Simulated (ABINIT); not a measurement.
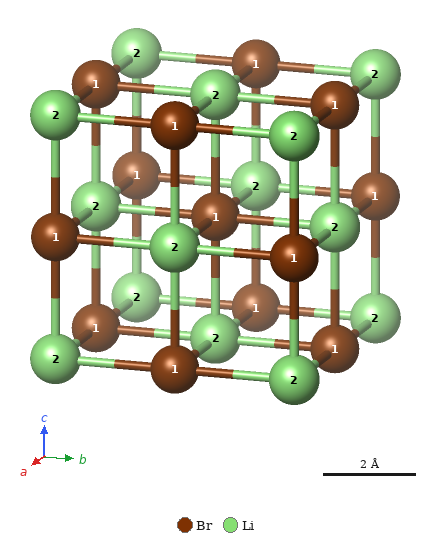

The structure as given in the input (ball-and-stick view of the cell 4 times as large as that of the calculation, set on its symmetry axes, seen slightly off an axis; atoms are numbered from 1 in the order of the input). Near neighbours in the crystal (not all of them lie inside the picture): Br has 6 Li at 2.75 Å; Li has 6 Br at 2.75 Å.

**Phonons q calculation, with input and output: LiBr (part 1 of 2)**

LiBr (Fm-3m, 2 atoms in the cell), computed with Kohn-Sham DFT of a periodic cell, LDA, PseudoDojo NC SR LDA v0.4.1 standard, no spin polarisation (ABINIT 10.8.3).

The structure derives from an entry of the Crystallography Open Database.

Input:
```
# Datasets
ndtset 2

# Pseudopotentials
pp_dirpath "./"
pseudos "Br.upf, Li.upf"

# Structure
acell 3*1.0
rprim
     0.0000000000     5.1979751647     5.1979751647
     5.1979751647     0.0000000000     5.1979751647
     5.1979751647     5.1979751647     0.0000000000
ntypat 2
znucl 35 3
natom 2
typat 1 2
xred
            1/2            1/2            1/2
            0.0            0.0            0.0

# Plane-wave basis
ecut 30.0

# k points
ngkpt 4 4 4
nshiftk 4
shiftk
     0.5000000000     0.5000000000     0.5000000000
     0.5000000000     0.0000000000     0.0000000000
     0.0000000000     0.5000000000     0.0000000000
     0.0000000000     0.0000000000     0.5000000000

# Exchange and correlation
ixc 7

# Bands and occupations
nband 5
occopt 1

# SCF cycle
nstep 80
diemac 6.0

# Output
prteig 0
prtebands 0
prtwf 0
prtden 0
prtpot 0

# Dataset 1: ground state
kptopt1 1
tolvrs1 1.0e-15
prtwf1 1

# Dataset 2: atomic displacements at q = 0.5 0.0 0.5
rfphon2 1
rfatpol2 1 2
rfdir2 1 1 1
getwfk2 1
kptopt2 3
nqpt2 1
qpt2 1/2 0.0 1/2
tolvrs2 1.0e-9
```

Hardware: 1 thread of Arm Neoverse V2, 24 GiB of memory available, shared host.

Command:
```bash
abinit run.abi > log 2>&1
```

What the program printed:
```
.Version 10.8.3 of ABINIT
 DATASET    1 : space group Fm -3 m (#225); Bravais cF (face-center cubic)
================================================================================
 Values of the parameters that define the memory need for DATASET  1.
     intxc =       0    ionmov =       0      iscf =       7    lmnmax =       6
     lnmax =       6     mgfft =      40  mpssoang =       3    mqgrid =    3001
     natom =       2  nloc_mem =       1    nspden =       1   nspinor =       1
    nsppol =       1      nsym =      48    n1xccc =    2501    ntypat =       2
    occopt =       1   xclevel =       1
       mpw =        2214          nfft =       64000          nkpt =          10
================================================================================
================================================================================

 DATASET    2 : space group Fm -3 m (#225); Bravais cF (face-center cubic)
================================================================================
 Values of the parameters that define the memory need for DATASET  2 (RF).
     intxc =       0      iscf =       7    lmnmax =       6     lnmax =       6
     mgfft =      40  mpssoang =       3    mqgrid =    3001     natom =       2
  nloc_mem =       1    nspden =       1   nspinor =       1    nsppol =       1
      nsym =      48    n1xccc =    2501    ntypat =       2    occopt =       1
   xclevel =       1
      nfft =       64000          nkpt =         256
================================================================================
================================================================================

--------------------------------------------------------------------------------
------------- Echo of variables that govern the present computation ------------
--------------------------------------------------------------------------------
 -outvars: echo values of preprocessed input variables --------
            acell      1.0000000000E+00  1.0000000000E+00  1.0000000000E+00 Bohr
              amu      7.99040000E+01  6.94100000E+00
           diemac      6.00000000E+00
             ecut      3.00000000E+01 Hartree
           getwfk1          0
           getwfk2          1
              ixc           7
           jdtset        1    2
                       outvar_i_n : Printing only first  50 k-points.
           kptopt1          1
           kptopt2          3
         kptrlatt        4   -4    4     -4    4    4     -4   -4    4
          kptrlen      4.15838013E+01
            natom           2
            nband1          5
            nband2          5
           ndtset           2
            ngfft          40      40      40
             nkpt1         10
             nkpt2        256
             nqpt1          0
             nqpt2          1
            nstep          80
             nsym          48
           ntypat           2
        optdriver1          0
        optdriver2          1
           prtden           0
        prtebands           0
           prteig           0
            prtwf1          1
            prtwf2          0
              qpt1     0.00000000E+00  0.00000000E+00  0.00000000E+00
              qpt2     5.00000000E-01  0.00000000E+00  5.00000000E-01
           rfphon1          0
           rfphon2          1
            rprim      0.0000000000E+00  5.1979751647E+00  5.1979751647E+00
                       5.1979751647E+00  0.0000000000E+00  5.1979751647E+00
                       5.1979751647E+00  5.1979751647E+00  0.0000000000E+00
           shiftk      5.00000000E-01  5.00000000E-01  5.00000000E-01
          spgroup         225
           tolvrs1     1.00000000E-15
           tolvrs2     1.00000000E-09
            typat      1  2
                       outvars : Printing only first  50 k-points.
           xangst      2.7506499981E+00  2.7506499981E+00  2.7506499981E+00
                       0.0000000000E+00  0.0000000000E+00  0.0000000000E+00
            xcart      5.1979751647E+00  5.1979751647E+00  5.1979751647E+00
                       0.0000000000E+00  0.0000000000E+00  0.0000000000E+00
             xred      5.0000000000E-01  5.0000000000E-01  5.0000000000E-01
                       0.0000000000E+00  0.0000000000E+00  0.0000000000E+00
            znucl       35.00000    3.00000

================================================================================

 chkinp: Checking input parameters for consistency, jdtset=   1.

 chkinp: Checking input parameters for consistency, jdtset=   2.

================================================================================
== DATASET  1 ==================================================================

--- !DatasetInfo
iteration_state: {dtset: 1, }
dimensions: {natom: 2, nkpt: 10, mband: 5, nsppol: 1, nspinor: 1, nspden: 1, mpw: 2214, }
cutoff_energies: {ecut:  30.0, pawecutdg:  -1.0, }
electrons: {nelect:   1.00000000E+01, charge:   0.00000000E+00, occopt:   1.00000000E+00, tsmear:   1.00000000E-02, }
meta: {optdriver: 0, ionmov: 0, optcell: 0, iscf: 7, paral_kgb: 0, }
...

 Exchange-correlation functional for the present dataset will be:
  LDA: Perdew-Wang 92 LSD fit to Ceperley-Alder data - ixc=7
  J.P.Perdew and Y.Wang, PRB 45, 13244 (1992)

 Real(R)+Recip(G) space primitive vectors, cartesian coordinates (Bohr,Bohr^-1):
 R(1)=  0.0000000  5.1979752  5.1979752  G(1)= -0.0961913  0.0961913  0.0961913
 R(2)=  5.1979752  0.0000000  5.1979752  G(2)=  0.0961913 -0.0961913  0.0961913
 R(3)=  5.1979752  5.1979752  0.0000000  G(3)=  0.0961913  0.0961913 -0.0961913
 Unit cell volume ucvol=  2.8088762E+02 bohr^3
 Angles (23,13,12)=  6.00000000E+01  6.00000000E+01  6.00000000E+01 degrees

 getcut: wavevector=  0.0000  0.0000  0.0000  ngfft=  40  40  40
         ecut(hartree)=     30.000   => boxcut(ratio)=   2.20691

 getcut : COMMENT -
  Note that boxcut > 2.2 ; recall that boxcut=Gcut(box)/Gcut(sphere) = 2
  is sufficient for exact treatment of convolution.
  Such a large boxcut is a waste : you could raise ecut
  e.g. ecut=   36.528458 Hartrees makes boxcut=2

--- Pseudopotential description ------------------------------------------------
- pspini: atom type   1  psp file is ./Br.upf
  35.00000   7.00000  180309                  znucl, zion, pspdat
12 -1012 2 -1 1084                            pspcod,pspxc,lmax,lloc,mmax
     nproj     2     2     2

- pspini: atom type   2  psp file is ./Li.upf
   3.00000   3.00000  180309                  znucl, zion, pspdat
12 -1012 1 -1 1944                            pspcod,pspxc,lmax,lloc,mmax
     nproj     2     2     0

   1.28559495E+02                                ecore*ucvol(ha*bohr**3)
--------------------------------------------------------------------------------

================================================================================

--- !BeginCycle
iteration_state: {dtset: 1, }
solver: {iscf: 7, nstep: 80, nline: 4, wfoptalg: 0, }
tolerances: {tolvrs: 1.00E-15, }
...

     iter   Etot(hartree)      deltaE(h)  residm     vres2
 ETOT  1  -23.007813396498    -2.301E+01 1.677E-02 1.060E+01
 ETOT  2  -23.013784714998    -5.971E-03 7.228E-08 1.049E+00
 ETOT  3  -23.013936413326    -1.517E-04 6.818E-07 9.112E-03
 ETOT  4  -23.013936984294    -5.710E-07 2.078E-09 3.137E-04
 ETOT  5  -23.013936998067    -1.377E-08 4.169E-10 3.734E-06
 ETOT  6  -23.013936998323    -2.566E-10 2.344E-12 9.512E-09
 ETOT  7  -23.013936998324    -4.903E-13 7.032E-14 7.800E-11
 ETOT  8  -23.013936998324     8.882E-14 1.790E-16 8.929E-13
 ETOT  9  -23.013936998323     5.613E-13 2.478E-19 1.327E-15
 ETOT 10  -23.013936998323     3.872E-13 1.987E-21 1.143E-17

 At SCF step   10       vres2   =  1.14E-17 < tolvrs=  1.00E-15 =>converged.

 Cartesian components of stress tensor (hartree/bohr^3)
  sigma(1 1)=  1.14563661E-04  sigma(3 2)=  0.00000000E+00
  sigma(2 2)=  1.14563661E-04  sigma(3 1)=  0.00000000E+00
  sigma(3 3)=  1.14563661E-04  sigma(2 1)=  0.00000000E+00

--- !ResultsGS
iteration_state: {dtset: 1, }
comment   : Summary of ground state results
lattice_vectors:
- [  0.0000000,   5.1979752,   5.1979752, ]
- [  5.1979752,   0.0000000,   5.1979752, ]
- [  5.1979752,   5.1979752,   0.0000000, ]
lattice_lengths: [   7.35105,    7.35105,    7.35105, ]
lattice_angles: [ 60.000,  60.000,  60.000, ] # degrees, (23, 13, 12)
lattice_volume:   2.8088762E+02
convergence: {deltae:  3.872E-13, res2:  1.143E-17, residm:  1.987E-21, diffor: null, }
etotal    :  -2.30139370E+01
entropy   :   0.00000000E+00
fermie    :   1.75488325E-02
cartesian_stress_tensor: # hartree/bohr^3
- [  1.14563661E-04,   0.00000000E+00,   0.00000000E+00, ]
- [  0.00000000E+00,   1.14563661E-04,   0.00000000E+00, ]
- [  0.00000000E+00,   0.00000000E+00,   1.14563661E-04, ]
pressure_GPa:  -3.3706E+00
xred      :
- [  5.0000E-01,   5.0000E-01,   5.0000E-01, Br]
- [  0.0000E+00,   0.0000E+00,   0.0000E+00, Li]
cartesian_forces: # hartree/bohr
- [ -0.00000000E+00,  -0.00000000E+00,  -0.00000000E+00, ]
- [ -0.00000000E+00,  -0.00000000E+00,  -0.00000000E+00, ]
force_length_stats: {min:   0.00000000E+00, max:   0.00000000E+00, mean:   0.00000000E+00, }
...

 Integrated electronic density in atomic spheres:
 ------------------------------------------------
 Atom  Sphere_radius  Integrated_density
    1        2.00000          4.26785769
    2        2.00000          2.15810840
================================================================================

 ----iterations are completed or convergence reached----

 Mean square residual over all n,k,spin=   54.546E-23; max=  19.867E-22
 reduced coordinates (array xred) for    2 atoms
       0.500000000000      0.500000000000      0.500000000000
       0.000000000000      0.000000000000      0.000000000000
 rms dE/dt=  0.0000E+00; max dE/dt=  0.0000E+00; dE/dt below (all hartree)
    1       0.000000000000      0.000000000000      0.000000000000
    2       0.000000000000      0.000000000000      0.000000000000

 cartesian coordinates (angstrom) at end:
    1      2.75064999813294     2.75064999813294     2.75064999813294
    2      0.00000000000000     0.00000000000000     0.00000000000000

 cartesian forces (hartree/bohr) at end:
    1     -0.00000000000000    -0.00000000000000    -0.00000000000000
    2     -0.00000000000000    -0.00000000000000    -0.00000000000000
 frms,max,avg= 0.0000000E+00 0.0000000E+00   0.000E+00  0.000E+00  0.000E+00 h/b
```

The ABINIT run behind this took 2.4 min of wall time on one thread of Arm Neoverse V2. The machine was shared with other jobs.
